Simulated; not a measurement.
# Ta_Sn in SnO2 (P4_2/mnm), charge +1, part 2 of 2

One charge state (+1) of a substitutional impurity in SnO2 (P4_2/mnm), run in a cell of 72 host atoms with 1 Sn taken out and 1 Ta put in.

Plane-wave PAW DFT, r2SCAN; relaxation and single points of a defect supercell at fixed charge in a uniform background.

So far: The starting structure; Relaxation, r2SCAN.

### Step 3. Single point

Level of this step: plane-wave PAW DFT, r2SCAN; single point of a charged defect supercell on the structure relaxed with r2SCAN; PAW set soft_1.

The relaxed structure is kept and the sampling changed to a 2×2×2 shifted mesh. This run also reports how far each state near the gap is spread.

The sampling is now a 2×2×2 shifted mesh.

Input file qp1.point/input.yaml:

```yaml
crystal:
  checkpoint: "../qp1.relax.run"
  host: checkpoint
total_charge: 1
basis:
  ecutwfc: 500
  xc_grid: 2
hamiltonian:
  xc: r2scan
  pseudopotentials: { kind: paw, paw: { folder: soft_1 } }
kpoints:
  mp_grid: { grid: [2, 2, 2], shift: [0.5, 0.5, 0.5] }
scf:
  occupations: { method: fermi_dirac, width: 0.01 }
  max_iter: 100
output:
  forces: true
  eigenvalues: true
  charged_corrections:
    epsilon: [4.6, 4.6, 4.91]
    static_epsilon: [13.48, 13.48, 10.42]
    defect_position: [0.5, 0.5, 0.666667]
  eigenstates: { localisation: true }
  populations: true
  band_densities: [{ bands: [v1, v1] }, { bands: [c1, c1] }]
  write_density: true
  write_potential: true
  volumetric_format: npy
checkpoint:
  read: "../qp1.relax.run"
  write: "../qp1.point.run"
  compress: false
  write_wavefunctions: false
  write_every: 100000
```

Started as:

```bash
dft run input.yaml --threads 4 --pin off --max-ram 15073MiB --backend cpu --events-out ev --progress --plain --runs-dir out
```

Numbers of over 12 decimals in the logs are rounded to 6 here.

The log of the run:

```text
[...]
crystal.checkpoint: the structure is that of <dir>, a `relax` run, at its step 6: its result, under r2scan at a charge of 1 e; 72 atoms read, 0 with a starting moment; crystal.structure_sha256 for this input is
[...]
Crystal: 72 atoms, lattice volume = 869.415 Å³
Basis set: ecut = 500 eV, 22119 PW (Γ), exchange–correlation on 144×144×144 points (8 copies of the dense FFT grid, shifted against one another)
Bands: 383, of which v1, the nominal top of the filled ones, is band 311 counted from 1 (310 counted from 0)
Symmetry: 1 space group operations
[...]
k-points: 4 of 8 (time reversal used)
[...]
SCF iter   5: F=-176152.272596 eV  HF=-176152.272596 eV  |F-HF|=5.79e-9  |Δ(HF+E_count)|=   4.46e-8  Δρ=2.65e-6  dr2=4.38e-8  dr2_τ=5.42e-9  ethr=1.61e-11  ⟨swp⟩=13.0  Hψ=10695  notcnv=0
SCF 1 converged in 5 iterations: F = -176152.272596 eV  dr2 = 4.38e-8
[...]
SCF converged after 5 iterations
Free energy (F): -176152.272596 eV
[...]
Internal energy: -176152.272596 eV  (E = F + TS)
E sigma→0 (E₀):  -176152.272596 eV
Fermi energy:    10.343476 eV
[...]
--- Forces (eV/Å), atoms counted from 1 ---
  atom   1  Sn     0.00802403     0.00736740    -0.00268658
  atom   2  Sn     0.00086224     0.00134007     0.00442439
  [... 15 atoms left out ...]
  atom  18  O     -0.00828337    -0.00819569     0.00099784
  [... 9 atoms left out ...]
  atom  28  O     -0.00856923    -0.00054768    -0.00057329
  [... 5 atoms left out ...]
  atom  34  O      0.00073311     0.00802314     0.00022033
  [... 1 atom left out ...]
  atom  36  O     -0.00292052    -0.00266394     0.00046433
  [... 8 atoms left out ...]
  atom  45  O     -0.00080770    -0.00770381    -0.00018358
  [... 5 atoms left out ...]
  atom  51  O      0.00751416     0.00158354    -0.00075952
  [... 4 atoms left out ...]
  atom  56  Sn    -0.00161607    -0.00153788     0.00289484
  [... 5 atoms left out ...]
  atom  62  Sn     0.00164387     0.00165958    -0.00212138
  [... 5 atoms left out ...]
  atom  68  Ta     0.00083919    -0.00135878     0.00021293
  [... 2 atoms left out ...]
  atom  71  O      0.00807996     0.00812047    -0.00084241
  [... 1 atom left out ...]
  max |Σ_I F_I| component: 3.44e-4 eV/Å
[...]
F Makov-Payne    = n/a  (the rows are of the electrons' constant alone; dft place-levels tells what screens the charge)
[...]
--- Band table (eV) ---
[...]
[... further k-points left out ...]
--- Löwdin populations: 72 sites ---
  site symbol       q [e]
     0     Sn     12.1348
     1     Sn     12.1317
  [... 15 atoms left out ...]
    17      O      6.7880
  [... 9 atoms left out ...]
    27      O      6.7805
  [... 5 atoms left out ...]
    33      O      6.7805
  [... 1 atom left out ...]
    35      O      6.8590
  [... 8 atoms left out ...]
    44      O      6.7806
  [... 5 atoms left out ...]
    50      O      6.7806
  [... 4 atoms left out ...]
    55     Sn     12.1293
  [... 5 atoms left out ...]
    61     Sn     12.1293
  [... 5 atoms left out ...]
    67     Ta     11.1180
  [... 2 atoms left out ...]
    70      O      6.7880
  [... 1 atom left out ...]
  spilling = 0.004950 (of n_electrons = 622.000000)
--- Band densities, each state counted as filled ---
  window                                       electrons  max residual (eV)  cut levels
  bands: [v1, v1]                               2.000000             1.1e-9           0
  bands: [c1, c1]                               2.000000             2.1e-4           0
```

Run time: 2.4 min. Hardware: 4 threads of Arm Neoverse V2, shared host; peak memory 7.2 GiB; 9.5 min of CPU time.

Under r2SCAN at a 2×2×2 shifted mesh the largest force component on this structure is 0.01 eV/Å.

States next to the filling edge at the first k-point, on the run's own zero (eigenstates.tsv). The participation number counts the atoms that a state is spread over, of 72; bands count from 0.

```
spin  band  energy (eV)  occupation  participation  largest share on  share
both   305        8.378        2.00           35.5               O36   0.04
both   306        8.388        2.00           31.6               O17   0.06
both   307        8.450        2.00           31.1                O5   0.06
both   308        8.474        2.00           32.3               O29   0.05
both   309        8.482        2.00           44.4               O15   0.03
both   310        8.798        2.00           46.4                O9   0.03
both   311       11.905        0.00           68.8               Sn1   0.02
both   312       12.343        0.00            4.0              Ta68   0.49
both   313       13.239        0.00            4.8              Ta68   0.44
both   314       13.300        0.00           32.6              Ta68   0.12
both   315       13.536        0.00           45.4              Ta68   0.06
```

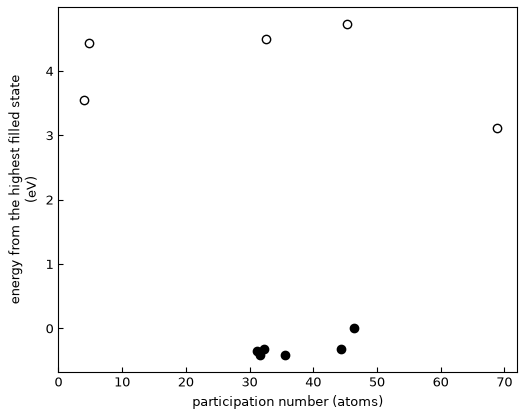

States next to the filling edge at the first k-point: energy against spread. Filled marks are occupied, open marks empty.

Under r2SCAN at the first k-point of a 2×2×2 shifted mesh, the highest filled state is spread over 46 of 72 atoms, and the lowest empty one, 3.11 eV above it, is spread over 69 of 72 atoms.

Valence electrons by atom (Löwdin), nearest atoms first, with the excess over far atoms of the same element, which can also hold differences between inequivalent host sites (the log counts sites from 0):

```csv
atom,distance from the centre (Å),electrons,excess
Ta68,0.00,11.118,-
O34,1.99,6.781,-0.077
O51,1.99,6.781,-0.077
O28,2.00,6.781,-0.077
O45,2.00,6.781,-0.077
O71,2.00,6.788,-0.069
O18,2.01,6.788,-0.069
Sn56,3.20,12.129,-0.005
```

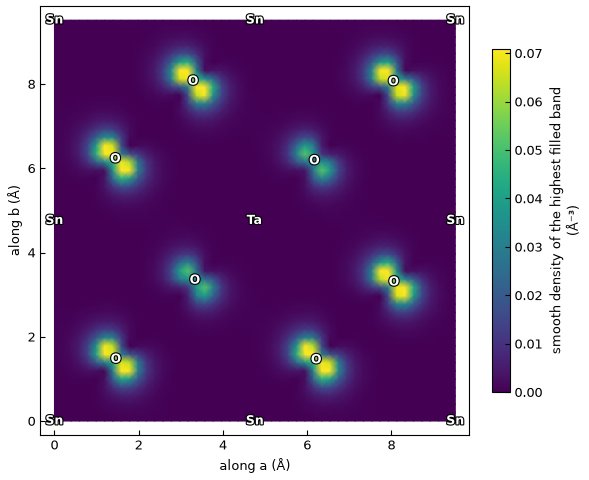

Smooth density of the highest filled band in the ab plane at fractional z = 0.667, through the centre, with atoms of Sn and O and Ta within 0.45 Å of it.

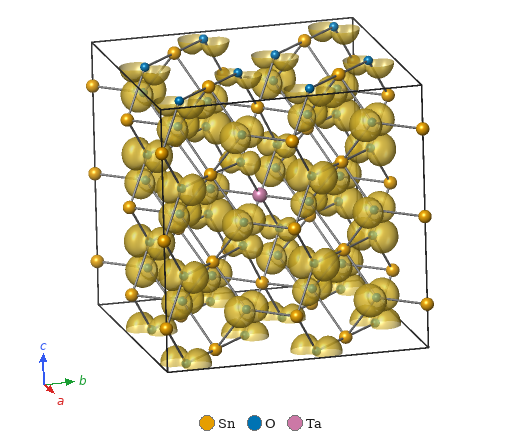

Surface of smooth density of the highest filled band = 0.0074 Å⁻³, which holds about 70 % of the integral of its size.

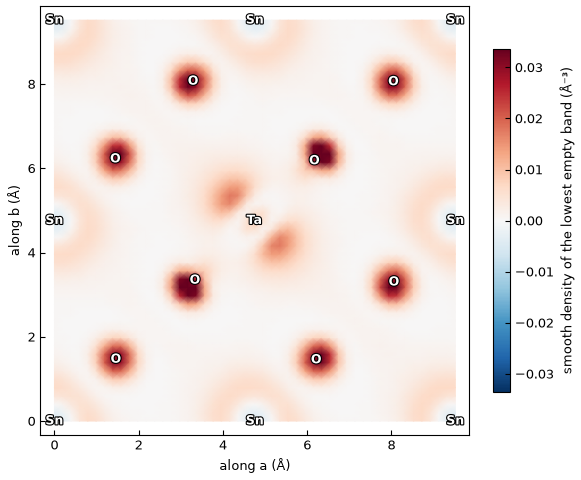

Smooth density of the lowest empty band in the ab plane at fractional z = 0.667, through the centre, with atoms of Sn and O and Ta within 0.45 Å of it.

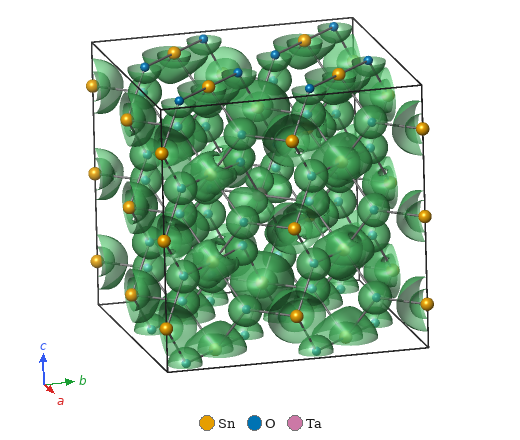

Surfaces of smooth density of the lowest empty band = ±0.0051 Å⁻³, which hold about 50 % of the integral of its size. The two colours are the two signs.

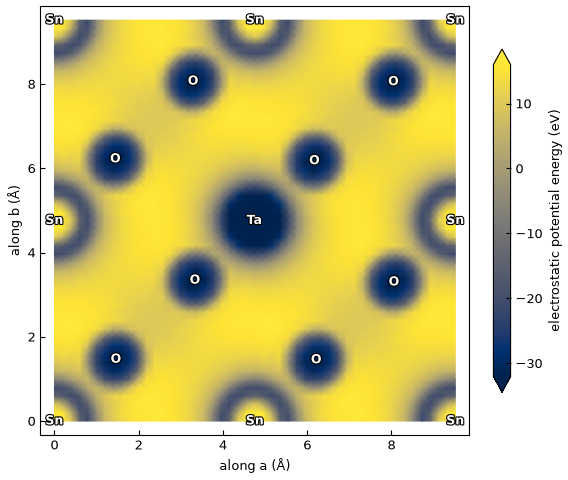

Electrostatic potential energy in the ab plane at fractional z = 0.667, through the centre, with atoms of Sn and O and Ta within 0.45 Å of it. With pseudopotentials it is smooth inside the atoms' cores, unlike the true potential.

### Step 4. Summary of results

```
charge                                                                 : +1
total moment                                                           : none, the run has no spin polarisation
energy gained in the first finished relaxation of this state as set up : 2.33 eV, from the randomly displaced start
largest displacement from the ideal sites                              : 0.08 Å
neighbours of Ta68                                                     : O 1.99, O 1.99, O 1.99, O 1.99, O 2.01, O 2.01 Å
move of Ta68 off its site                                              : 0.00 Å
highest filled state at the first k-point                              : spread over 46 of 72 atoms
lowest empty state at the first k-point                                : 3.11 eV above it, spread over 69 of 72 atoms
```

**Reading.** At charge +1 the cell relaxes by 2.33 eV from its start (a figure that depends in part on that start) in its first finished relaxation; after the last one (r2SCAN) atoms stand up to 0.08 Å from the ideal sites; at the first k-point the highest filled state is spread over 46 of 72 atoms and the lowest empty one lies 3.11 eV above it. The energy fell by 2.330 eV from the randomly displaced start; against the sites as typed, O45 ends farthest off, by 0.08 Å, once the mean shift is taken out. Keep in mind: r2SCAN makes the gap too small and tends to spread out bound carriers; spin–orbit coupling, which can matter with heavy atoms, is left out.

[Logs are printed without paths, hosts, clocks, repeated set-up lines and the standing remarks that a program may print on its own settings, such as how far it seeks lower states.]

[Hosts, paths, dates, database ids (printed as entryN), source tags and the programs' standing remarks are cut or masked in the printed files.]

[A defect's name tells the site on which it was built; relaxed atoms can leave that site.]

[For some hosts the program warned that the k-mesh of the response run may be too coarse for force constants and the static dielectric constant; such warnings are not shown here.]
